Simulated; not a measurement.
# Charge state +4 of Si_i (6-fold void) in Si3N4 (P6_3/m)

Wanted: the geometry of Si_i (6-fold void) at charge +4 in Si3N4 (P6_3/m), and the states that it brings. We take a cell of 126 host atoms with 1 Si put in.

Calculated with an electronic-structure code; plane-wave PAW DFT, PBEsol; relaxation and single points of a defect supercell at fixed charge in a uniform background.

## (1) The starting structure

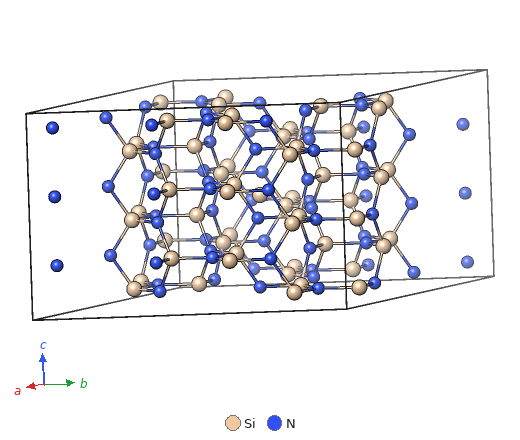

The cell as given, slightly off an axis (silicon light orange, nitrogen blue). Bonds to atoms that aren't drawn are left out.

The cell holds 127 atoms: 55 Si and 72 N. Its edges and angles: a = 13.206 Å, b = 13.206 Å, c = 8.731 Å, α = 90.0°, β = 90.0°, γ = 120.0°. It derives from Si3N4 (space group P6_3/m). Nearest the centre at fractional (0.000, 1.000, 0.667): Si127 at 0.00 Å, N117 at 2.52 Å, N121 at 2.52 Å, N112 at 2.52 Å, N76 at 2.52 Å, N69 at 2.52 Å, N84 at 2.52 Å, Si102 at 2.79 Å. The cell carries charge +4.

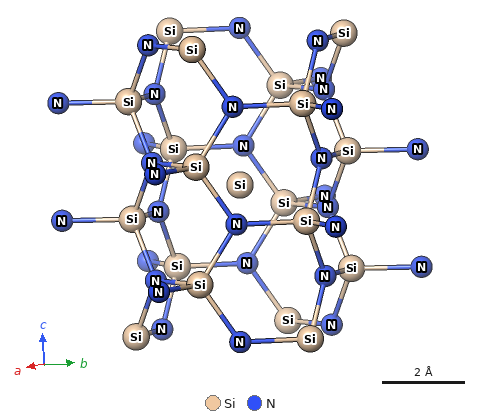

The atoms within 5 Å of the centre.

The host's dielectric constants go in as inputs: (4.29, 4.29, 4.37) for the electrons alone, (8.29, 8.29, 8.25) with the ions, from a response run on this crystal (DFPT, PBEsol) at that run's own cell.

The cell's shortest repeat is 8.7 Å.

The total moment is held at 2 μB.

## (2) Relaxation, PBEsol

Random displacements of about 0.05 Å break the site symmetry at the start, so that the relaxation can reach a distorted minimum if there is one. Forces are taken at one point at (¼, ¼, ¼). The cell holds 4 electrons fewer than the neutral one, with a uniform background that keeps it neutral on the whole. The moment is locked at 2 μB to get this spin state; other moments, where tried, are runs of their own.

Input file qp4_M2.relax/input.yaml:

```yaml
crystal:
  lattice:
    - [11.43668588, 6.60297367, 0.0]
    - [-11.43668588, 6.60297367, 0.0]
    - [0.0, 0.0, 8.73076733]
  atoms:
    - { symbol: Si, position: [0.01950046, 0.80655545, 0.25] }
    - { symbol: Si, position: [0.3528338, 0.47322211, 0.25] }
    - { symbol: Si, position: [0.68616713, 0.13988878, 0.25] }
    - { symbol: Si, position: [0.21294502, 0.01950046, 0.08333333] }
    - { symbol: Si, position: [0.54627835, 0.68616713, 0.08333333] }
    - { symbol: Si, position: [0.87961168, 0.3528338, 0.08333333] }
    - { symbol: Si, position: [0.13988878, 0.45372165, 0.08333333] }
    - { symbol: Si, position: [0.47322211, 0.12038832, 0.08333333] }
    - { symbol: Si, position: [0.80655545, 0.78705498, 0.08333333] }
    - { symbol: Si, position: [0.19344455, 0.21294502, 0.25] }
    - { symbol: Si, position: [0.52677789, 0.87961168, 0.25] }
    - { symbol: Si, position: [0.86011122, 0.54627835, 0.25] }
    - { symbol: Si, position: [0.12038832, 0.6471662, 0.25] }
    - { symbol: Si, position: [0.45372165, 0.31383287, 0.25] }
    - { symbol: Si, position: [0.78705498, 0.98049954, 0.25] }
    - { symbol: Si, position: [0.31383287, 0.86011122, 0.08333333] }
    - { symbol: Si, position: [0.6471662, 0.52677789, 0.08333333] }
    - { symbol: Si, position: [0.98049954, 0.19344455, 0.08333333] }
    - { symbol: "N", position: [0.0, 0.66666667, 0.25] }
    - { symbol: "N", position: [0.33333333, 0.33333333, 0.25] }
    - { symbol: "N", position: [0.66666667, 0.0, 0.25] }
    - { symbol: "N", position: [0.0, 0.33333333, 0.08333333] }
    - { symbol: "N", position: [0.33333333, 0.0, 0.08333333] }
    - { symbol: "N", position: [0.66666667, 0.66666667, 0.08333333] }
    - { symbol: "N", position: [0.21345843, 0.45653274, 0.25] }
    - { symbol: "N", position: [0.54679176, 0.12319941, 0.25] }
    - { symbol: "N", position: [0.8801251, 0.78986608, 0.25] }
    - { symbol: "N", position: [0.09025902, 0.8801251, 0.08333333] }
    - { symbol: "N", position: [0.42359235, 0.54679176, 0.08333333] }
    - { symbol: "N", position: [0.75692569, 0.21345843, 0.08333333] }
    - { symbol: "N", position: [0.12319941, 0.57640765, 0.08333333] }
    - { symbol: "N", position: [0.45653274, 0.24307431, 0.08333333] }
    - { symbol: "N", position: [0.78986608, 0.90974098, 0.08333333] }
    - { symbol: "N", position: [0.21013392, 0.09025902, 0.25] }
    - { symbol: "N", position: [0.54346726, 0.75692569, 0.25] }
    - { symbol: "N", position: [0.87680059, 0.42359235, 0.25] }
    - { symbol: "N", position: [0.1198749, 0.21013392, 0.08333333] }
    - { symbol: "N", position: [0.45320824, 0.87680059, 0.08333333] }
    - { symbol: "N", position: [0.78654157, 0.54346726, 0.08333333] }
    - { symbol: "N", position: [0.24307431, 0.78654157, 0.25] }
    - { symbol: "N", position: [0.57640765, 0.45320824, 0.25] }
    - { symbol: "N", position: [0.90974098, 0.1198749, 0.25] }
    - { symbol: Si, position: [0.01950046, 0.80655545, 0.58333333] }
    - { symbol: Si, position: [0.3528338, 0.47322211, 0.58333333] }
    - { symbol: Si, position: [0.68616713, 0.13988878, 0.58333333] }
    - { symbol: Si, position: [0.21294502, 0.01950046, 0.41666667] }
    - { symbol: Si, position: [0.54627835, 0.68616713, 0.41666667] }
    - { symbol: Si, position: [0.87961168, 0.3528338, 0.41666667] }
    - { symbol: Si, position: [0.13988878, 0.45372165, 0.41666667] }
    - { symbol: Si, position: [0.47322211, 0.12038832, 0.41666667] }
    - { symbol: Si, position: [0.80655545, 0.78705498, 0.41666667] }
    - { symbol: Si, position: [0.19344455, 0.21294502, 0.58333333] }
    - { symbol: Si, position: [0.52677789, 0.87961168, 0.58333333] }
    - { symbol: Si, position: [0.86011122, 0.54627835, 0.58333333] }
    - { symbol: Si, position: [0.12038832, 0.6471662, 0.58333333] }
    - { symbol: Si, position: [0.45372165, 0.31383287, 0.58333333] }
    - { symbol: Si, position: [0.78705498, 0.98049954, 0.58333333] }
    - { symbol: Si, position: [0.31383287, 0.86011122, 0.41666667] }
    - { symbol: Si, position: [0.6471662, 0.52677789, 0.41666667] }
    - { symbol: Si, position: [0.98049954, 0.19344455, 0.41666667] }
    - { symbol: "N", position: [0.0, 0.66666667, 0.58333333] }
    - { symbol: "N", position: [0.33333333, 0.33333333, 0.58333333] }
    - { symbol: "N", position: [0.66666667, 0.0, 0.58333333] }
    - { symbol: "N", position: [0.0, 0.33333333, 0.41666667] }
    - { symbol: "N", position: [0.33333333, 0.0, 0.41666667] }
    - { symbol: "N", position: [0.66666667, 0.66666667, 0.41666667] }
    - { symbol: "N", position: [0.21345843, 0.45653274, 0.58333333] }
    - { symbol: "N", position: [0.54679176, 0.12319941, 0.58333333] }
    - { symbol: "N", position: [0.8801251, 0.78986608, 0.58333333] }
    - { symbol: "N", position: [0.09025902, 0.8801251, 0.41666667] }
    - { symbol: "N", position: [0.42359235, 0.54679176, 0.41666667] }
    - { symbol: "N", position: [0.75692569, 0.21345843, 0.41666667] }
    - { symbol: "N", position: [0.12319941, 0.57640765, 0.41666667] }
    - { symbol: "N", position: [0.45653274, 0.24307431, 0.41666667] }
    - { symbol: "N", position: [0.78986608, 0.90974098, 0.41666667] }
    - { symbol: "N", position: [0.21013392, 0.09025902, 0.58333333] }
    - { symbol: "N", position: [0.54346726, 0.75692569, 0.58333333] }
    - { symbol: "N", position: [0.87680059, 0.42359235, 0.58333333] }
    - { symbol: "N", position: [0.1198749, 0.21013392, 0.41666667] }
    - { symbol: "N", position: [0.45320824, 0.87680059, 0.41666667] }
    - { symbol: "N", position: [0.78654157, 0.54346726, 0.41666667] }
    - { symbol: "N", position: [0.24307431, 0.78654157, 0.58333333] }
    - { symbol: "N", position: [0.57640765, 0.45320824, 0.58333333] }
    - { symbol: "N", position: [0.90974098, 0.1198749, 0.58333333] }
    - { symbol: Si, position: [0.01950046, 0.80655545, 0.91666667] }
    - { symbol: Si, position: [0.3528338, 0.47322211, 0.91666667] }
    - { symbol: Si, position: [0.68616713, 0.13988878, 0.91666667] }
    - { symbol: Si, position: [0.21294502, 0.01950046, 0.75] }
    - { symbol: Si, position: [0.54627835, 0.68616713, 0.75] }
    - { symbol: Si, position: [0.87961168, 0.3528338, 0.75] }
    - { symbol: Si, position: [0.13988878, 0.45372165, 0.75] }
    - { symbol: Si, position: [0.47322211, 0.12038832, 0.75] }
    - { symbol: Si, position: [0.80655545, 0.78705498, 0.75] }
    - { symbol: Si, position: [0.19344455, 0.21294502, 0.91666667] }
    - { symbol: Si, position: [0.52677789, 0.87961168, 0.91666667] }
    - { symbol: Si, position: [0.86011122, 0.54627835, 0.91666667] }
    - { symbol: Si, position: [0.12038832, 0.6471662, 0.91666667] }
    - { symbol: Si, position: [0.45372165, 0.31383287, 0.91666667] }
    - { symbol: Si, position: [0.78705498, 0.98049954, 0.91666667] }
    - { symbol: Si, position: [0.31383287, 0.86011122, 0.75] }
    - { symbol: Si, position: [0.6471662, 0.52677789, 0.75] }
    - { symbol: Si, position: [0.98049954, 0.19344455, 0.75] }
    - { symbol: "N", position: [0.0, 0.66666667, 0.91666667] }
    - { symbol: "N", position: [0.33333333, 0.33333333, 0.91666667] }
    - { symbol: "N", position: [0.66666667, 0.0, 0.91666667] }
    - { symbol: "N", position: [0.0, 0.33333333, 0.75] }
    - { symbol: "N", position: [0.33333333, 0.0, 0.75] }
    - { symbol: "N", position: [0.66666667, 0.66666667, 0.75] }
    - { symbol: "N", position: [0.21345843, 0.45653274, 0.91666667] }
    - { symbol: "N", position: [0.54679176, 0.12319941, 0.91666667] }
    - { symbol: "N", position: [0.8801251, 0.78986608, 0.91666667] }
    - { symbol: "N", position: [0.09025902, 0.8801251, 0.75] }
    - { symbol: "N", position: [0.42359235, 0.54679176, 0.75] }
    - { symbol: "N", position: [0.75692569, 0.21345843, 0.75] }
    - { symbol: "N", position: [0.12319941, 0.57640765, 0.75] }
    - { symbol: "N", position: [0.45653274, 0.24307431, 0.75] }
    - { symbol: "N", position: [0.78986608, 0.90974098, 0.75] }
    - { symbol: "N", position: [0.21013392, 0.09025902, 0.91666667] }
    - { symbol: "N", position: [0.54346726, 0.75692569, 0.91666667] }
    - { symbol: "N", position: [0.87680059, 0.42359235, 0.91666667] }
    - { symbol: "N", position: [0.1198749, 0.21013392, 0.75] }
    - { symbol: "N", position: [0.45320824, 0.87680059, 0.75] }
    - { symbol: "N", position: [0.78654157, 0.54346726, 0.75] }
    - { symbol: "N", position: [0.24307431, 0.78654157, 0.91666667] }
    - { symbol: "N", position: [0.57640765, 0.45320824, 0.91666667] }
    - { symbol: "N", position: [0.90974098, 0.1198749, 0.91666667] }
    - { symbol: Si, position: [0.0, 1.0, 0.666667] }
  host:
    repeats: [1, 1, 3]
    atoms:
      - { symbol: Si, position: [0.01950046, 0.80655545, 0.75] }
      - { symbol: Si, position: [0.3528338, 0.47322211, 0.75] }
      # ... 40 more atoms of the perfect host
total_charge: 4
basis:
  ecutwfc: 420
  xc_grid: 2
hamiltonian:
  xc: pbesol
  pseudopotentials: { kind: paw, paw: { folder: soft_1 }, xc_functional: pbe }
kpoints:
  mp_grid: { grid: [1, 1, 1], shift: [0.25, 0.25, 0.25] }
magnetization:
  spin_polarized: true
  initial_magnetization: 2
  spin_locking: { lock_magnetization: hard }
scf:
  occupations: { method: fixed }
  max_iter: 80
output:
  forces: true
  charged_corrections:
    epsilon: [4.29, 4.29, 4.37]
    static_epsilon: [8.29, 8.29, 8.25]
    defect_position: [0.0, 1.0, 0.666667]
relax:
  f_tol: 0.02
  max_steps: 80
  random_displacement: { amplitude: 0.05, seed: 1162 }
checkpoint:
  write: "../qp4_M2.relax.run"
  compress: false
  write_wavefunctions: true
  write_every: 100000
```

On the command line:

```sh
> dft run input.yaml --threads 4 --pin off --max-ram 15073MiB --backend cpu --events-out ev --progress --plain --runs-dir out
```

Numbers of over 12 decimals in the logs are rounded to 6 here.

Log:

```text
[... repeated set-up lines and file paths are left out, and long positions are rounded to six places ...]
Engine: dft, aarch64-unknown-linux-gnu
Pseudopotentials: kind: paw
Pseudopotential: Si, paw, valence charge 4, recommended cutoff 420 eV (normal), soft_1/Si.paw
Pseudopotential: N, paw, valence charge 5, recommended cutoff 420 eV (normal), soft_1/N.paw
Functional definition: PBEsol
  exchange = pbesol_x
  correlation = pbesol_c
Crystal: 127 atoms, lattice volume = 1318.628 Å³
Basis set: ecut = 420 eV, 25805 PW (Γ), exchange–correlation on 180×180×120 points (8 copies of the dense FFT grid, shifted against one another)
Bands: 416, of which v1, the nominal top of the filled ones, is band 288 counted from 1 (287 counted from 0)
Symmetry: 1 space group operations
k-points: 1
Non-local potential: Si, projectors of the file, l = 0: 2, l = 1: 2, l = 2: 1
Non-local potential: N, projectors of the file, l = 0: 2, l = 1: 2, l = 2: 1
PAW form: soft (Blöchl's): semilocal exchange-correlation on the pseudo side does not see the compensation charge
PAW frozen core: Si, regenerated for the run's functional, and the local potential with it (the file was generated under x = pbe(κ = 0.804, μ = 0.219515), c = pbe(β = 0.066725))
PAW frozen core: N, regenerated for the run's functional, and the local potential with it (the file was generated under x = pbe(κ = 0.804, μ = 0.219515), c = pbe(β = 0.066725))
PAW one-centre angular grid: Si, 110 points (default); XC on 64 Gauss nodes
PAW one-centre angular grid: N, 110 points (default); XC on 64 Gauss nodes
Initial density: superposition of atomic densities (chi_scale 0.1, normalization cell, long waves kept (reshape's long-wave potential 0.22 eV rms))
Starting moments: Σ|m| = 2 μB on 127 of 127 sites
Initial wavefunctions: pseudopotential atomic-orbital guess
Functional: x = pbesol(κ = 0.804, μ = 0.123457), c = pbesol(β = 0.046)
SCF iter   1: F=—  HF=-61717.273561 eV  |F-HF|=—  |Δ(HF+E_count)|=         —  Δρ=7.74e-2 (↑7.74e-2 ↓7.69e-2)  dr2=3.38e2  dr2_m=1.12e-1  M=2.000 μB ∫|m|=2.014 μB  β_m=0.30  ethr=3.10e-3  ⟨swp⟩=6.0  Hψ=3300  notcnv=0  defer=248
preconditioner: auto → Resta (q_TF=auto, 2.377 Å⁻¹)  ε∞=3.6  [insulator: Δε(μ)=0.079 eV  Ē_g=15.288 eV  n_scr=282 (ndim 8)  ℏωp=24.5 eV  f_vac=0.007  ε∞_Penn≈3.6]
spin=Collinear: Resta preconditioning applied to the charge; magnetization (m = ρ↑ − ρ↓) channel mixes plain (no charge-response kernel on spin).
SCF iter   2: F=—  HF=-61636.455051 eV  |F-HF|=—  |Δ(HF+E_count)|=    8.08e1  Δρ=3.89e-2 (↑3.89e-2 ↓3.82e-2)  dr2=8.06e1  dr2_m=5.20e-2  M=2.000 μB ∫|m|=2.032 μB  β_m=0.43  ethr=3.10e-3  ⟨swp⟩=3.0  Hψ=1441  notcnv=0  defer=251
SCF iter   3: F=—  HF=-61613.729615 eV  |F-HF|=—  |Δ(HF+E_count)|=    2.27e1  Δρ=1.56e-2 (↑1.46e-2 ↓1.56e-2)  dr2=7.56e0  dr2_m=6.94e-2  M=2.000 μB ∫|m|=2.113 μB  β_m=0.61  ethr=3.10e-3  ⟨swp⟩=3.0  Hψ=1173  notcnv=0  defer=251
SCF iter   4: F=—  HF=-61613.316897 eV  |F-HF|=—  |Δ(HF+E_count)|=   4.13e-1  Δρ=1.12e-2 (↑5.83e-3 ↓1.12e-2)  dr2=5.86e0  dr2_m=1.91e-1  M=2.000 μB ∫|m|=2.237 μB  β_m=0.56  ethr=1.31e-3  ⟨swp⟩=3.0  Hψ=1311  notcnv=0  defer=251
SCF iter   5: F=—  HF=-61612.673504 eV  |F-HF|=—  |Δ(HF+E_count)|=   6.43e-1  Δρ=5.60e-3 (↑2.11e-3 ↓5.60e-3)  dr2=1.53e0  dr2_m=6.70e-2  M=2.000 μB ∫|m|=2.190 μB  β_m=0.51  ethr=1.02e-3  ⟨swp⟩=2.0  Hψ=772  notcnv=0  defer=250
SCF iter   6: F=—  HF=-61612.536424 eV  |F-HF|=—  |Δ(HF+E_count)|=   1.37e-1  Δρ=2.99e-3 (↑1.13e-3 ↓2.99e-3)  dr2=4.27e-1  dr2_m=2.16e-2  M=2.000 μB ∫|m|=2.154 μB  β_m=0.51  ethr=2.66e-4  ⟨swp⟩=2.0  Hψ=859  notcnv=0  defer=251
SCF iter   7: F=—  HF=-61612.536161 eV  |F-HF|=—  |Δ(HF+E_count)|=   2.63e-4  Δρ=1.84e-3 (↑7.89e-4 ↓1.84e-3)  dr2=1.63e-1  dr2_m=7.72e-3  M=2.000 μB ∫|m|=2.147 μB  β_m=0.50  ethr=7.41e-5  ⟨swp⟩=2.0  Hψ=841  notcnv=0  defer=252
[...]
Magnetization: 2.0000 μB (289.0000 up, 287.0000 down)
Absolute magnetization: 2.1246 μB (∫|ρ↑−ρ↓|, with the PAW one-centre terms)
Spin contamination: 0.0025 ħ² per cell (⟨S²⟩ above its minimum at these occupations)
Per-site moments (μB) at R_I (Å): [(-0.000119142, 0.710964), (-1.3975986252807594e-5, 0.716085), (-0.000103385, 0.716043), [... 124 left out ...]
Free energy (F): -61617.745848 eV
Harris-Foulkes:  -61617.745848 eV  (|F-HF|=2.04e-10)
Internal energy: -61617.745848 eV  (E = F + TS)
E sigma→0 (E₀):  -61617.745848 eV
Fermi energy:    8.017534 (↑ 8.017534, ↓ 7.992319) eV
--- Per-component energies (eV) ---
  E_band       = 544.551429
  E_kinetic    = 11921.905047
  E_local      = -17943.919889  (includes V_loc(G=0)·N_el)
  E_nonlocal   = 3684.032908
  E_hartree    = 6300.873439
  E_xc         = -7388.988761
  E_vxc        = -8126.569492  (∫ρ·V_xc dr)
  E_paw        = -36286.059049  (= ΣΔE_a)
  E_vpaw       = -1592.707596  (= ΣTr[D̂ρ^β])
  E_aug_tail   = 0.064398  (compensation charges beyond the density's cutoff)
  E_ewald      = -21909.412893
  E_core_change = 3.758953  (= ΣΔE_core)
  E_smearing   = -0.000000  (= −TS)
  E_closure    = -0.000000  (closes the sum)
  E_deformation_potential = 65.874734  (in the stress; not in F)
  Σ components = -61617.745848   (vs F -61617.745848, Δ=0.00e0)
--- Forces (eV/Å), atoms counted from 1 ---
  atom   1  Si     0.01404237    -0.01393039     0.00238529
  atom   2  Si     0.00012683    -0.00482966    -0.00039974
  [... 66 atoms left out ...]
  atom  69  N     -0.00224141     0.00123984     0.00126634
  [... 6 atoms left out ...]
  atom  76  N     -0.00095498     0.00138624     0.00231867
  [... 7 atoms left out ...]
  atom  84  N      0.00385184     0.00032010     0.00135606
  [... 3 atoms left out ...]
  atom  88  Si     0.00596395     0.00000773    -0.00327624
  [... 4 atoms left out ...]
  atom  93  Si    -0.00306024    -0.00239301    -0.00278209
  [... 8 atoms left out ...]
  atom 102  Si    -0.00446171    -0.00933264     0.00022285
  [... 9 atoms left out ...]
  atom 112  N     -0.00552420    -0.00231308     0.00738235
  [... 4 atoms left out ...]
  atom 117  N      0.00932465     0.00000416     0.00156917
  [... 3 atoms left out ...]
  atom 121  N      0.00581799    -0.00179985     0.00388569
  [... 5 atoms left out ...]
  atom 127  Si    -0.00534817     0.00031137    -0.00011322
  max |Σ_I F_I| component: 2.04e-5 eV/Å
--- Charged-cell corrections in eV (Makov–Payne, q = +4.000 e, ε = [8.290, 8.290, 8.250]) ---
  F (periodic)     = -61617.745848  (uncorrected; the corrections below are reported, never added to it)
  E_corr1          = +3.492632  (monopole, q²α_M/2ε̄L, of the cell on which ε is isotropic)
  F Makov-Payne    = -61614.253216  (F + E_corr1; no measured alignment; for a localised charge, not one spread in a band: unchecked)
  no potential alignment in this run, which stands beside a crystal: run the host's input off dft write-host-input, and read the two finished runs by dft place-levels (neither reads a slab, a wire or a sheet, whose cell leaves a vacuum)
--- Band table (eV) ---
  k-point 0 ↑: bands = ["-10.2808", "-9.6135", "-9.5382", "-9.2996", [... 408 left out ...] "17.2689", "17.3002", "17.3056", "17.3386"]
  k-point 0 ↓: bands = ["-10.2251", "-9.5833", "-9.5052", "-9.2786", [... 408 left out ...] "17.2796", "17.3118", "17.3184", "17.3496"]
--- Relaxed structure (13 steps of the walk, 12 accepted, 0 SCFs on fresh bases) ---
  F+E_penalty+E_count = -61617.74584788 eV   max|allowed force component| = 1.951e-2 eV/Å
  atoms:
    - { symbol: Si, position: [0.018103, 0.805335, 0.248343] }
    - { symbol: Si, position: [0.351680, 0.473844, 0.249702] }
    [... 66 atoms left out ...]
    - { symbol: N, position: [0.883225, 0.796090, 0.584009] }
    [... 6 atoms left out ...]
    - { symbol: N, position: [0.190614, 0.083113, 0.588247] }
    [... 7 atoms left out ...]
    - { symbol: N, position: [0.911223, 0.115281, 0.583404] }
    [... 3 atoms left out ...]
    - { symbol: Si, position: [0.226580, 0.025519, 0.757352] }
    [... 4 atoms left out ...]
    - { symbol: Si, position: [0.803086, 0.783494, 0.751818] }
    [... 8 atoms left out ...]
    - { symbol: Si, position: [0.972218, 0.193946, 0.752247] }
    [... 9 atoms left out ...]
    - { symbol: N, position: [0.083296, 0.894961, 0.747366] }
    [... 4 atoms left out ...]
    - { symbol: N, position: [0.793347, 0.911010, 0.750317] }
    [... 3 atoms left out ...]
    - { symbol: N, position: [0.107496, 0.187662, 0.747056] }
    [... 5 atoms left out ...]
    - { symbol: Si, position: [0.032571, 1.014031, 0.672771] }
[key lines of the parts left out:]
SCF converged after 9 iterations
```

Elapsed: 13 min, on 4 threads of Arm Neoverse V2, shared host; peak memory 5.5 GiB; 52 min of CPU time.

(Continued in part 2 of 2.)

[Logs are printed without paths, hosts, clocks, repeated set-up lines and the standing remarks that a program may print on its own settings, such as how far it seeks lower states.]

[Hosts, paths, dates, database ids (printed as entryN), source tags and the programs' standing remarks are cut or masked in the printed files.]

[A defect's name tells the site on which it was built; relaxed atoms can leave that site.]

[For some hosts the program warned that the k-mesh of the response run may be too coarse for force constants and the static dielectric constant; such warnings are not shown here.]
